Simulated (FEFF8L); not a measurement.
# EXAFS of TiS₃ at the Ti K edge

TiS₃, monoclinic, space group P2₁/m (No. 11), with a = 4.948 Å, b = 3.379 Å, c = 8.748 Å and β = 97.6°. The EXAFS of the Ti atoms was computed with FEFF from the structure: scattering paths within 5 Å, amplitude factor 1. Left: the oscillations, weighted by k². Right: the size of their Fourier transform over k from 3 to 14.5 1/Å. Ticks at the foot mark the neighbours' distances.

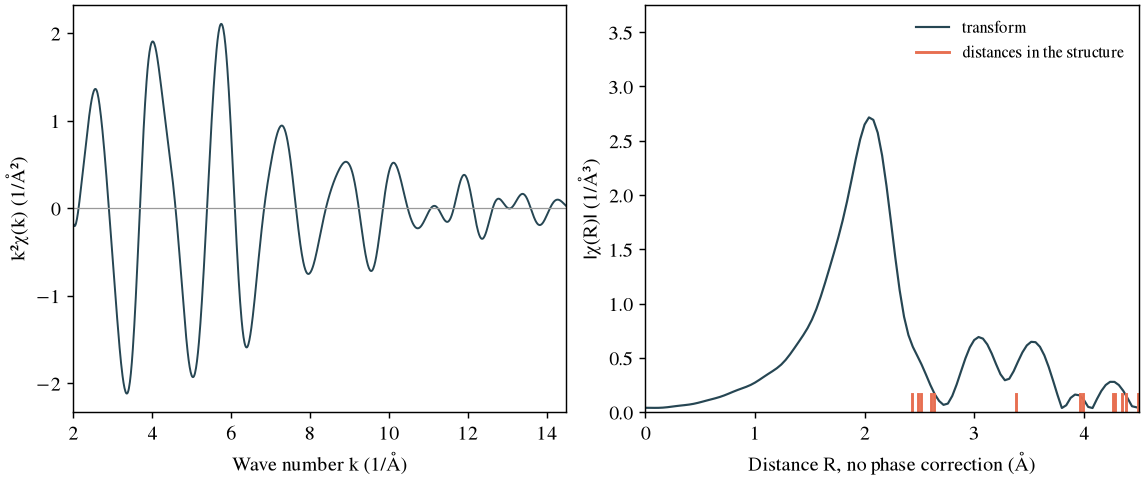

The transform's highest peak stands at 2.05 Å, 0.47 Å short of the nearest shell (two S at 2.44 Å, two S at 2.49 Å, two S at 2.52 Å, one S at 2.60 Å and one S at 2.64 Å): without a phase correction peaks appear at too small a distance. Farther out follow two Ti at 3.38 Å, two Ti at 3.97 Å and two Ti at 3.99 Å. Thermal motion is put in for 20 K by a Debye model, whose Debye temperature of 320 K is assumed. One Debye temperature serves for all pairs, so stiff bonds are damped too much and soft ones too little.

Run time: 20 s on 1 thread of Arm Neoverse N1, shared host (FEFF8L, EXAFS paths, TiS3, core hole full).
